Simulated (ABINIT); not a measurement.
## Band-structure run, with input and output: W (part 1 of 4)

- system: W (1 atom in the cell)
- method: Kohn-Sham DFT of a periodic cell, SOGGA, spin-orbit coupling, JTH PAW PBE v2.0, no spin polarisation (ABINIT 10.8.3)

The structure derives from an entry of the Crystallography Open Database.

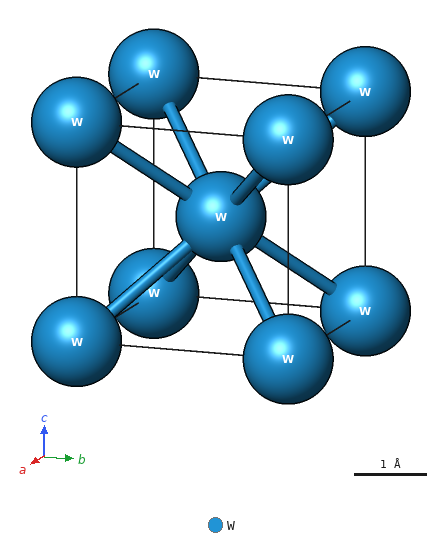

The structure (ball-and-stick view of the cell 2 times as large as that of the calculation, set on its symmetry axes, seen slightly off an axis). Near neighbours in the crystal (not all of them lie inside the picture): W has 8 W at 2.74 Å.

The input
```
ndtset 2

pp_dirpath "./"
pseudos "W.GGA_PBE-JTH.xml"

acell 5.1791760466 5.1791760466 5.1791760466
rprim
    -0.5773502692     0.5773502692     0.5773502692
     0.5773502692    -0.5773502692     0.5773502692
     0.5773502692     0.5773502692    -0.5773502692
ntypat 1
znucl 74
natom 1
typat 1
xred
     0.0000000000     0.0000000000     0.0000000000

ecut 15.0
pawecutdg 30.0

ixc -150130

occopt 3
tsmear 0.05 eV

nspinor 2
nspden 1
pawspnorb 1

nstep 100

iomode 3
prtwf 0
prteig 0
prtebands 0
enunit 1
prtden1 1

kptopt1 4
ngkpt1 12 12 12
nshiftk1 1
shiftk1 0.0 0.0 0.0
nband1 22
tolvrs1 1.0e-9

iscf2 -2
getden2 1
nband2 30
nbdbuf2 2
tolwfr2 1.0e-12
kptopt2 -5
ndivsm2 6
prteig2 1
prtvol2 -3
kptbounds2
     0.0000000000     0.0000000000     0.0000000000
     0.5000000000    -0.5000000000     0.5000000000
     0.0000000000     0.0000000000     0.5000000000
     0.0000000000     0.0000000000     0.0000000000
     0.2500000000     0.2500000000     0.2500000000
     0.5000000000    -0.5000000000     0.5000000000
```

Launch command:
```bash
abinit run.abi > log 2>&1
```

The program's output
```
.Version 10.8.3 of ABINIT
 DATASET    1 : space group I4 3 2 (#211); Bravais cI (body-center cubic)
================================================================================
 Values of the parameters that define the memory need for DATASET  1.
     intxc =       0    ionmov =       0      iscf =      17    lmnmax =      18
     lnmax =       6     mgfft =      20  mpssoang =       3    mqgrid =    3001
     natom =       1  nloc_mem =       2    nspden =       1   nspinor =       2
    nsppol =       1      nsym =      24    n1xccc =       1    ntypat =       1
    occopt =       3   xclevel =       2
       mpw =         321          nfft =        8000          nkpt =          88
 PAW method is used; the additional fine FFT grid is defined by:
   mgfftf=        27    nfftf =     19683
================================================================================
================================================================================

 DATASET    2 : space group I4 3 2 (#211); Bravais cI (body-center cubic)
================================================================================
 Values of the parameters that define the memory need for DATASET  2.
     intxc =       0    ionmov =       0      iscf =      -2    lmnmax =      18
     lnmax =       6     mgfft =      20  mpssoang =       3    mqgrid =    3001
     natom =       1  nloc_mem =       2    nspden =       1   nspinor =       2
    nsppol =       1      nsym =      24    n1xccc =       1    ntypat =       1
    occopt =       3   xclevel =       2
       mpw =         321          nfft =        8000          nkpt =          35
 PAW method is used; the additional fine FFT grid is defined by:
   mgfftf=        27    nfftf =     19683
================================================================================
================================================================================

--------------------------------------------------------------------------------
------------- Echo of variables that govern the present computation ------------
--------------------------------------------------------------------------------
 -outvars: echo values of preprocessed input variables --------
            acell      5.1791760466E+00  5.1791760466E+00  5.1791760466E+00 Bohr
              amu      1.83850000E+02
             ecut      1.50000000E+01 Hartree
           enunit           1
           getden1          0
           getden2          1
             iscf1         17
             iscf2         -2
              ixc     -150130
           jdtset        1    2
           kptopt1          4
           kptopt2         -5
         kptrlatt       12    0    0      0   12    0      0    0   12
          kptrlen1     6.21501126E+01
          kptrlen2     3.00000000E+01
            natom           1
            nband1         22
            nband2         30
           nbdbuf1          0
           nbdbuf2          2
           ndtset           2
           ndivsm1          0
           ndivsm2          6
            ngfft          20      20      20
          ngfftdg          27      27      27
             nkpt1         88
             nkpt2         35
          nspinor           2
            nstep         100
             nsym          24
           ntypat           1
           occopt           3
        pawcpxocc           2
        pawecutdg      3.00000000E+01 Hartree
        pawspnorb           1
         pawxcdev           0
        prtebands           0
           prteig1          0
           prteig2          1
           prtvol1          0
           prtvol2         -3
            prtwf           0
            rprim     -5.7735026920E-01  5.7735026920E-01  5.7735026920E-01
                       5.7735026920E-01 -5.7735026920E-01  5.7735026920E-01
                       5.7735026920E-01  5.7735026920E-01 -5.7735026920E-01
           shiftk1     0.00000000E+00  0.00000000E+00  0.00000000E+00
           shiftk2     5.00000000E-01  5.00000000E-01  5.00000000E-01
          spgroup         211
           tolvrs1     1.00000000E-09
           tolvrs2     0.00000000E+00
           tolwfr1     0.00000000E+00
           tolwfr2     1.00000000E-12
           tsmear      1.83746611E-03 Hartree
            typat      1
           useylm           1
            znucl       74.00000

================================================================================

 chkinp: Checking input parameters for consistency, jdtset=   1.

 chkinp: Checking input parameters for consistency, jdtset=   2.

================================================================================
== DATASET  1 ==================================================================

--- !DatasetInfo
iteration_state: {dtset: 1, }
dimensions: {natom: 1, nkpt: 88, mband: 22, nsppol: 1, nspinor: 2, nspden: 1, mpw: 321, }
cutoff_energies: {ecut:  15.0, pawecutdg:  30.0, }
electrons: {nelect:   1.40000000E+01, charge:   0.00000000E+00, occopt:   3.00000000E+00, tsmear:   1.83746611E-03, }
meta: {optdriver: 0, ionmov: 0, optcell: 0, iscf: 17, paral_kgb: 0, }
...

 Real(R)+Recip(G) space primitive vectors, cartesian coordinates (Bohr,Bohr^-1):
 R(1)= -2.9901987  2.9901987  2.9901987  G(1)=  0.0000000  0.1672130  0.1672130
 R(2)=  2.9901987 -2.9901987  2.9901987  G(2)=  0.1672130  0.0000000  0.1672130
 R(3)=  2.9901987  2.9901987 -2.9901987  G(3)=  0.1672130  0.1672130  0.0000000
 Unit cell volume ucvol=  1.0694491E+02 bohr^3
 Angles (23,13,12)=  1.09471221E+02  1.09471221E+02  1.09471221E+02 degrees

 Coarse grid specifications (used for wave-functions):

 getcut: wavevector=  0.0000  0.0000  0.0000  ngfft=  20  20  20
         ecut(hartree)=     15.000   => boxcut(ratio)=   2.22045

 getcut : COMMENT -
  Note that boxcut > 2.2 ; recall that boxcut=Gcut(box)/Gcut(sphere) = 2
  is sufficient for exact treatment of convolution.
  Such a large boxcut is a waste : you could raise ecut
  e.g. ecut=   18.489044 Hartrees makes boxcut=2

 Fine grid specifications (used for densities):

 getcut: wavevector=  0.0000  0.0000  0.0000  ngfft=  27  27  27
         ecut(hartree)=     30.000   => boxcut(ratio)=   2.03905

--- Pseudopotential description ------------------------------------------------
- pspini: atom type   1  psp file is ./W.GGA_PBE-JTH.xml
 Pseudopotential format is: paw10
 basis_size (lnmax)=  6 (lmn_size= 18), orbitals=   0   0   1   1   2   2
 Spheres core radius: rc_sph= 2.41188978
 Shapefunction is BESSEL type: shapef(r,l)=aa(1,l)*jl(q(1,l)*r)+aa(2,l)*jl(q(2,l)*r)
 Radius for shape functions =  2.10354610
 Compensation charge density is not taken into account in XC energy/potential

   6.59015510E+02                                ecore*ucvol(ha*bohr**3)
--------------------------------------------------------------------------------

================================================================================

--- !BeginCycle
iteration_state: {dtset: 1, }
solver: {iscf: 17, nstep: 100, nline: 4, wfoptalg: 10, }
tolerances: {tolvrs: 1.00E-09, }
...

     iter   Etot(hartree)      deltaE(h)  residm     nres2
 ETOT  1  -67.079302630138    -6.708E+01 1.492E+01 4.895E+00
 ETOT  2  -69.101586772474    -2.022E+00 1.053E-01 5.731E+00
 ETOT  3  -69.078527022623     2.306E-02 7.525E-02 1.745E+00
 ETOT  4  -69.068339489380     1.019E-02 1.365E-02 1.333E-02
 ETOT  5  -69.069180794454    -8.413E-04 2.581E-02 2.853E-02
 ETOT  6  -69.069049277601     1.315E-04 6.144E-03 9.429E-03
 ETOT  7  -69.069015907062     3.337E-05 5.279E-03 7.168E-05
 ETOT  8  -69.069016532485    -6.254E-07 3.108E-03 4.545E-06
 ETOT  9  -69.069016580058    -4.757E-08 1.258E-03 8.271E-06
 ETOT 10  -69.069016522646     5.741E-08 1.160E-03 1.470E-07
 ETOT 11  -69.069016525178    -2.531E-09 1.422E-03 4.456E-08
 ETOT 12  -69.069016525033     1.442E-10 4.550E-04 1.150E-08
 ETOT 13  -69.069016525045    -1.208E-11 4.288E-04 3.905E-10

 At SCF step   13       nres2   =  3.90E-10 < tolvrs=  1.00E-09 =>converged.

 Cartesian components of stress tensor (hartree/bohr^3)
  sigma(1 1)=  1.66548404E-04  sigma(3 2)=  0.00000000E+00
  sigma(2 2)=  1.66548404E-04  sigma(3 1)=  0.00000000E+00
  sigma(3 3)=  1.66548404E-04  sigma(2 1)=  0.00000000E+00

--- !ResultsGS
iteration_state: {dtset: 1, }
comment   : Summary of ground state results
lattice_vectors:
- [ -2.9901987,   2.9901987,   2.9901987, ]
- [  2.9901987,  -2.9901987,   2.9901987, ]
- [  2.9901987,   2.9901987,  -2.9901987, ]
lattice_lengths: [   5.17918,    5.17918,    5.17918, ]
lattice_angles: [109.471, 109.471, 109.471, ] # degrees, (23, 13, 12)
lattice_volume:   1.0694491E+02
convergence: {deltae: -1.208E-11, res2:  3.905E-10, residm:  4.288E-04, diffor: null, }
etotal    :  -6.90690165E+01
entropy   :   0.00000000E+00
fermie    :   3.52870123E-01
cartesian_stress_tensor: # hartree/bohr^3
- [  1.66548404E-04,   0.00000000E+00,   0.00000000E+00, ]
- [  0.00000000E+00,   1.66548404E-04,   0.00000000E+00, ]
- [  0.00000000E+00,   0.00000000E+00,   1.66548404E-04, ]
pressure_GPa:  -4.9000E+00
xred      :
- [  0.0000E+00,   0.0000E+00,   0.0000E+00,  W]
cartesian_forces: # hartree/bohr
- [ -0.00000000E+00,  -0.00000000E+00,  -0.00000000E+00, ]
force_length_stats: {min:   0.00000000E+00, max:   0.00000000E+00, mean:   0.00000000E+00, }
...

 Integrated electronic density in atomic spheres:
 ------------------------------------------------
 Atom  Sphere_radius  Integrated_density
    1        2.41189         11.75316774

================================================================================

 ----iterations are completed or convergence reached----

 Mean square residual over all n,k,spin=   31.813E-08; max=  42.876E-05
 reduced coordinates (array xred) for    1 atoms
       0.000000000000      0.000000000000      0.000000000000
 rms dE/dt=  0.0000E+00; max dE/dt=  0.0000E+00; dE/dt below (all hartree)
    1       0.000000000000      0.000000000000      0.000000000000

 cartesian coordinates (angstrom) at end:
    1      0.00000000000000     0.00000000000000     0.00000000000000

 cartesian forces (hartree/bohr) at end:
    1     -0.00000000000000    -0.00000000000000    -0.00000000000000
 frms,max,avg= 0.0000000E+00 0.0000000E+00   0.000E+00  0.000E+00  0.000E+00 h/b

 cartesian forces (eV/Angstrom) at end:
    1     -0.00000000000000    -0.00000000000000    -0.00000000000000
 frms,max,avg= 0.0000000E+00 0.0000000E+00   0.000E+00  0.000E+00  0.000E+00 e/A
 length scales=  5.179176046600  5.179176046600  5.179176046600 bohr
              =  2.740701933256  2.740701933256  2.740701933256 angstroms
 Fermi (or HOMO) energy (eV) =   9.60209   Average Vxc (eV)= -13.42513
 Eigenvalues (   eV  ) for nkpt=  88  k points:
 kpt#   1, nband= 22, wtk=  0.00058, kpt=  0.0000  0.0000  0.0000 (reduced coord)
 -64.48767  -64.48767  -34.16966  -34.16966  -25.13498  -25.13498  -25.13498  -25.13498
  -0.04047   -0.04047    8.25623    8.25623    8.25623    8.25623    8.76464    8.76464
  11.96042   11.96042   11.96042   11.96042   24.45301   24.45301
 prteigrs : prtvol=0 or 1, do not print more k-points.

--- !EnergyTerms
iteration_state     : {dtset: 1, }
comment             : Components of total free energy in Hartree
kinetic             :  6.79476659529529E+00
hartree             :  9.94385495871275E+00
xc                  : -7.57090057995851E+00
Ewald energy        : -5.96356489406859E+01
psp_core            :  6.16219598041019E+00
local_psp           : -2.80613628233233E+01
PAW spherical_terms :  3.29825135792610E+00
internal            : -6.90688434516235E+01
'-kT*entropy'       : -1.47980812735284E-04
total_energy        : -6.90689914324362E+01
total_energy_eV     : -1.87946300348837E+03
...

--- !EnergyTermsDC
iteration_state     : {dtset: 1, }
comment             : '"Double-counting" decomposition of free energy'
band_energy         : -9.69482223223189E+00
Ewald energy        : -5.96356489406859E+01
psp_core            :  6.16219598041019E+00
xc_dc               : -1.32427148087640E+01
PAW spherical_terms :  7.34212145703902E+00
internal            : -6.90688685442327E+01
'-kT*entropy'       : -1.47980812735284E-04
total_energy_dc     : -6.90690165250454E+01
total_energy_dc_eV  : -1.87946368629305E+03
...

--- !EnergyTermsWithPAWCore
iteration_state     : {dtset: 1, }
comment             : 'Components of total free energy, including PAW core contributions'
Total energy        : -1.61377316921292E+04
Total energy DC     : -1.61377317172218E+04
Total energy (eV)   : -4.39130050208537E+05
Total energy DC (eV): -4.39130050891341E+05
...

 Cartesian components of stress tensor (hartree/bohr^3)
  sigma(1 1)=  1.66548404E-04  sigma(3 2)=  0.00000000E+00
  sigma(2 2)=  1.66548404E-04  sigma(3 1)=  0.00000000E+00
  sigma(3 3)=  1.66548404E-04  sigma(2 1)=  0.00000000E+00

-Cartesian components of stress tensor (GPa)         [Pressure= -4.9000E+00 GPa]
- sigma(1 1)=  4.90002323E+00  sigma(3 2)=  0.00000000E+00
- sigma(2 2)=  4.90002323E+00  sigma(3 1)=  0.00000000E+00
- sigma(3 3)=  4.90002323E+00  sigma(2 1)=  0.00000000E+00

================================================================================
== DATASET  2 ==================================================================

--- !DatasetInfo
iteration_state: {dtset: 2, }
dimensions: {natom: 1, nkpt: 35, mband: 30, nsppol: 1, nspinor: 2, nspden: 1, mpw: 321, }
cutoff_energies: {ecut:  15.0, pawecutdg:  30.0, }
electrons: {nelect:   1.40000000E+01, charge:   0.00000000E+00, occopt:   3.00000000E+00, tsmear:   1.83746611E-03, }
meta: {optdriver: 0, ionmov: 0, optcell: 0, iscf: -2, paral_kgb: 0, }
...

 mkfilename : getden/=0, take file _DEN from output of DATASET   1.
```

The SOGGA band structure with spin-orbit coupling behind this took 53 s on one thread of Arm Neoverse V1. The host was shared with other jobs.
